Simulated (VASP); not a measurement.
## Single-point calculation, with input and output: Si (part 1 of 2)

System: Si (defect cell, 35 atoms in the cell).
Method: Kohn-Sham DFT of a periodic cell, LDA, VASP PAW LDA potentials, recommended, no spin polarisation (VASP 6.6.1).

The structure derives from a Materials Project entry. It belongs to a series of runs on one base structure; here: grid = ENCUT=350 dk=0.9 cell=3x3x2 ISMEAR=0 SIGMA=0.05 LREAL=Auto EDIFF=1e-06.

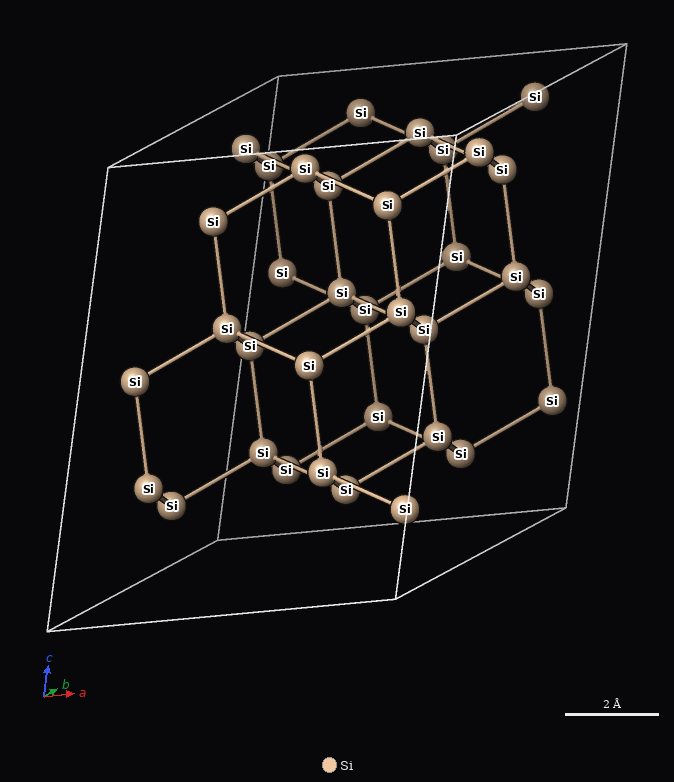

*The structure as given in the input (ball-and-stick view of the reduced cell, seen slightly off an axis).*

Near neighbours in the crystal (not all of them lie inside the picture): Si has 4 Si at 2.36 Å; Si has 3 Si at 2.36 Å.

### INCAR
```
SYSTEM = Si
ALGO = Fast
EDIFF = 1E-6
ENCUT = 350
ISIF = 2
ISMEAR = 0
KPAR = 2
LASPH = .True.
LCHARG = .False.
LREAL = Auto
LWAVE = .False.
NBANDS = 81
NCORE = 1
NELM = 120
PREC = Accurate
SIGMA = 0.05
```

### KPOINTS
```
k-points
0
Gamma
  1 1 2
  0 0 0
```

### POSCAR
```
Si
1.0
    0.0000000000      8.1655535595      8.1655535595
    8.1655535595      0.0000000000      8.1655535595
    5.4437023730      5.4437023730      0.0000000000
Si
35
Direct
    0.1666666667      0.1666666667      0.7500000000
    0.1666666667      0.5000000000      0.2500000000
    0.1666666667      0.5000000000      0.7500000000
    0.1666666667      0.8333333333      0.2500000000
    0.1666666667      0.8333333333      0.7500000000
    0.5000000000      0.1666666667      0.2500000000
    0.5000000000      0.1666666667      0.7500000000
    0.5000000000      0.5000000000      0.2500000000
    0.5000000000      0.5000000000      0.7500000000
    0.5000000000      0.8333333333      0.2500000000
    0.5000000000      0.8333333333      0.7500000000
    0.8333333333      0.1666666667      0.2500000000
    0.8333333333      0.1666666667      0.7500000000
    0.8333333333      0.5000000000      0.2500000000
    0.8333333333      0.5000000000      0.7500000000
    0.8333333333      0.8333333333      0.2500000000
    0.8333333333      0.8333333333      0.7500000000
    0.2500000000      0.2500000000      0.3750000000
    0.2500000000      0.2500000000      0.8750000000
    0.2500000000      0.5833333333      0.3750000000
    0.2500000000      0.5833333333      0.8750000000
    0.2500000000      0.9166666667      0.3750000000
    0.2500000000      0.9166666667      0.8750000000
    0.5833333333      0.2500000000      0.3750000000
    0.5833333333      0.2500000000      0.8750000000
    0.5833333333      0.5833333333      0.3750000000
    0.5833333333      0.5833333333      0.8750000000
    0.5833333333      0.9166666667      0.3750000000
    0.5833333333      0.9166666667      0.8750000000
    0.9166666667      0.2500000000      0.3750000000
    0.9166666667      0.2500000000      0.8750000000
    0.9166666667      0.5833333333      0.3750000000
    0.9166666667      0.5833333333      0.8750000000
    0.9166666667      0.9166666667      0.3750000000
    0.9166666667      0.9166666667      0.8750000000
```

Launch command:
```bash
cat potpaw_LDA.64/Si/POTCAR > POTCAR
mpirun -np 4 vasp_std > vasp.out
```

### OSZICAR
```
N       E                     dE             d eps       ncg     rms          rms(c)
DAV:   1     0.297827203873E+03    0.29783E+03   -0.42876E+04   328   0.103E+03
DAV:   2    -0.167472117860E+03   -0.46530E+03   -0.44933E+03   398   0.172E+02
DAV:   3    -0.203717772581E+03   -0.36246E+02   -0.35629E+02   408   0.433E+01
DAV:   4    -0.204789414256E+03   -0.10716E+01   -0.10616E+01   432   0.888E+00
DAV:   5    -0.204813343842E+03   -0.23930E-01   -0.23806E-01   400   0.131E+00    0.209E+01
RMM:   6    -0.201130125893E+03    0.36832E+01   -0.28136E+00   334   0.337E+00    0.125E+01
RMM:   7    -0.199722346854E+03    0.14078E+01   -0.43095E+00   352   0.442E+00    0.226E+00
RMM:   8    -0.199687263917E+03    0.35083E-01   -0.68567E-01   375   0.207E+00    0.998E-01
RMM:   9    -0.199684201960E+03    0.30620E-02   -0.13610E-01   385   0.103E+00    0.520E-01
RMM:  10    -0.199684592525E+03   -0.39056E-03   -0.43997E-02   385   0.548E-01    0.314E-01
RMM:  11    -0.199683585126E+03    0.10074E-02   -0.14766E-02   376   0.325E-01    0.163E-01
RMM:  12    -0.199683803896E+03   -0.21877E-03   -0.48852E-03   381   0.188E-01    0.119E-01
RMM:  13    -0.199683781996E+03    0.21900E-04   -0.16893E-03   405   0.109E-01    0.371E-02
RMM:  14    -0.199683762105E+03    0.19891E-04   -0.61761E-04   392   0.629E-02    0.556E-02
RMM:  15    -0.199683775386E+03   -0.13281E-04   -0.14719E-04   414   0.304E-02    0.752E-03
RMM:  16    -0.199683775018E+03    0.36867E-06   -0.33790E-05   396   0.151E-02    0.253E-02
RMM:  17    -0.199683775343E+03   -0.32581E-06   -0.76143E-06   325   0.665E-03
   1 F= -.19968378E+03 E0= -.19966720E+03  d E =-.331565E-01
```

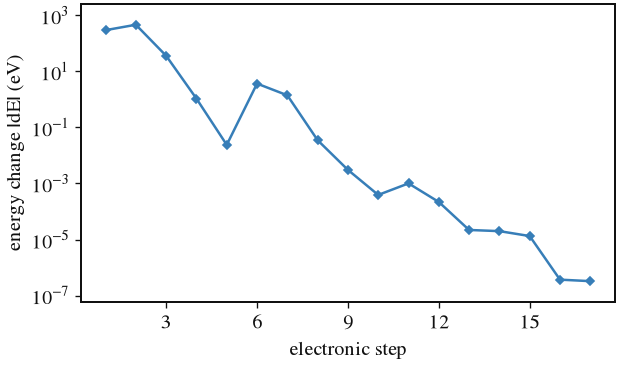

*Convergence of the self-consistent field: energy change |dE| against the electronic step.*

It takes 17 electronic steps. The density is held fixed in the first few steps, and dE rises again when its update begins.

### Parts of OUTCAR
```
SYSTEM = Si
   EDIFF = 1E-6
   ENCUT = 350
   ISIF = 2
   ISMEAR = 0
   LASPH = .True.
   LREAL = Auto
   NELM = 120
   PREC = Accurate

 Found      2 irreducible k-points:

 Following reciprocal coordinates:
            Coordinates               Weight
  0.000000  0.000000  0.000000      1.000000
  0.000000  0.000000  0.500000      1.000000
   k-points           NKPTS =      2   k-points in BZ     NKDIM =      2   number of bands    NBANDS=     82
   number of dos      NEDOS =    301   number of ions     NIONS =     35
   total plane-waves  NPLWV = 235200
   dimension x,y,z NGX =    70 NGY =   70 NGZ =   48
   dimension x,y,z NGXF=   140 NGYF=  140 NGZF=   96
   ions per type =              35
   NGX,Y,Z   is equivalent  to a cutoff of  10.08, 10.08, 10.37 a.u.
   NGXF,Y,Z  is equivalent  to a cutoff of  20.15, 20.15, 20.73 a.u.
 SYSTEM =  Si
   PREC   = accura    normal or accurate (medium, high low for compatibility)
   ISTART =      0    job   : 0-new  1-cont  2-samecut
   ICHARG =      2    charge: 1-file 2-atom 10-const
   ISPIN  =      1    spin polarized calculation?
   LNONCOLLINEAR =      F non collinear calculations
   LSORBIT =      F    spin-orbit coupling
   LASPH  =      T    aspherical Exc in radial PAW
   ENCUT  =  350.0 eV  25.72 Ry    5.07 a.u.  17.62 17.62 11.74*2*pi/ulx,y,z
   NELM   =    120;   NELMIN=  2; NELMDL= -5     # of ELM steps
   EDIFF  = 0.1E-05   stopping-criterion for ELM
   LREAL  =      T    real-space projection
   EDIFFG = 0.1E-04   stopping-criterion for IOM
   NSW    =      0    number of steps for IOM
   IBRION =     -1    ionic relax: 0-MD 1-quasi-New 2-CG
   NFREE  =      0    steps in history (QN), initial steepest desc. (CG)
   ISIF   =      2    stress and relaxation
   ISYM   =      2    0-nonsym 1-usesym 2-fastsym
   POTIM  = 0.5000    time-step for ionic-motion
   TEBEG  =    0.0;   TEEND  =   0.0 temperature during run
   PSTRESS=    0.0 pullay stress
   NELECT =     140.0000    total number of electrons
   NUPDOWN=      -1.0000    fix difference up-down
   EMIN   =  10.00;   EMAX   =-10.00  energy-range for DOS
   EFERMI =   0.00;   METHOD = LEGACY
   ISMEAR =     0;   SIGMA  =   0.05  broadening in eV -4-tet -1-fermi 0-gaus
   EFERMI_NEDOS =   21; number of points for ismear=-14 and -15
   IALGO  =     68    algorithm
   IMIX   =      4    mixing-type and parameters
     AMIX     =   0.40;   BMIX     =  1.00
     AMIX_MAG =   1.60;   BMIX_MAG =  1.00
  volume/ion in A,a.u.               =      20.74       139.97
  Fermi-wavevector in a.u.,A,eV,Ry     =   0.945843  1.787384 12.172025  0.894619
  Thomas-Fermi vector in A             =   2.073783
   LORBIT       =      0    0 simple, 1 ext, 2 COOP (PROOUT), +10 PAW based schemes
   GGA     = CA    functional components
   LHFCALC =     F    Hartree Fock is set to
   AEXX    =    0.0000 exact exchange contribution
   IVDW    =     0    specifies the selected vdW correction
   LEPSILON=     F    determine dielectric tensor
   LRPA    =     F    only Hartree local field effects (RPA)
 non-spin polarized calculation
 RMM-DIIS sequential band-by-band and
 Gauss-broadening in eV      SIGMA  =   0.05
  energy-cutoff  :      350.00
  volume of cell :      725.93
 maximum number of plane-waves:     10855
 NGX is ok and might be reduce to    70
   NGX = 35   NGY = 35   NGZ = 23

 number of electron     139.9999994 magnetization

 Free energy of the ion-electron system (eV)
  ---------------------------------------------------
  ext. energy  EPLUGINS =         0.00000000
  ---------------------------------------------------
  free energy    TOTEN  =      -199.68377534 eV

  energy without entropy =     -199.65061884  energy(sigma->0) =     -199.66719709

 E-fermi :   6.0245     XC(G=0):  -9.4580     alpha+bet :-11.6680

 val. band max:        6.0214546151   @ k =   0.0000   0.0000   0.5000
 cond. band min:       6.0354361175   @ k =   0.0000   0.0000   0.0000
 fundamental gap:      0.0139815024
 Fermi energy:         6.0245006917

 k-point     1 :       0.0000    0.0000    0.0000
  band No.  band energies     occupation
      1      -6.3998      2.00000
      2      -5.1239      2.00000
      3      -5.0961      2.00000
      4      -5.0485      2.00000
      5      -4.9087      2.00000
      6      -4.5320      2.00000
      7      -4.4694      2.00000
      8      -4.3612      2.00000
      9      -4.2204      2.00000
     10      -4.0029      2.00000
     11      -3.4404      2.00000
     12      -3.3886      2.00000
     13      -3.3856      2.00000
     14      -3.2384      2.00000
     15      -3.2300      2.00000
     16      -3.1711      2.00000
     17      -3.1254      2.00000
     18      -2.2977      2.00000
     19      -1.4274      2.00000
     20      -1.3937      2.00000
     21      -1.2957      2.00000
     22      -1.2945      2.00000
     23      -1.1780      2.00000
     24      -1.1028      2.00000
     25      -1.0118      2.00000
     26      -0.9394      2.00000
     27      -0.6457      2.00000
     28      -0.4122      2.00000
     29      -0.0931      2.00000
     30       0.1217      2.00000
     31       0.1644      2.00000
     32       0.2832      2.00000
     33       0.3255      2.00000
     34       0.5695      2.00000
     35       1.1074      2.00000
     36       1.1384      2.00000
     37       1.4901      2.00000
     38       1.5241      2.00000
     39       1.8246      2.00000
     40       1.8320      2.00000
     41       1.9571      2.00000
     42       1.9904      2.00000
     43       2.2984      2.00000
     44       2.4992      2.00000
     45       2.7323      2.00000
     46       2.8773      2.00000
     47       2.8841      2.00000
     48       2.8963      2.00000
     49       2.9538      2.00000
     50       3.0314      2.00000
     51       3.0322      2.00000
     52       3.1657      2.00000
     53       3.3300      2.00000
     54       3.3505      2.00000
     55       3.4320      2.00000
     56       3.4644      2.00000
     57       3.7474      2.00000
     58       4.1458      2.00000
     59       4.2143      2.00000
     60       4.3383      2.00000
     61       4.3886      2.00000
     62       4.4312      2.00000
     63       4.4389      2.00000
     64       4.4425      2.00000
     65       4.4566      2.00000
     66       4.4823      2.00000
     67       5.0734      2.00000
     68       5.1184      2.00000
     69       5.2265      2.00000
     70       6.0354      0.75709
     71       6.1370      0.00146
     72       6.2101      0.00000
     73       6.3033      0.00000
     74       6.3775      0.00000
     75       6.3989      0.00000
     76       6.5347      0.00000
     77       6.7244      0.00000
     78       6.7306      0.00000
     79       6.9505      0.00000
     80       6.9905      0.00000
     81       7.0427      0.00000
     82       7.0958      0.00000
```
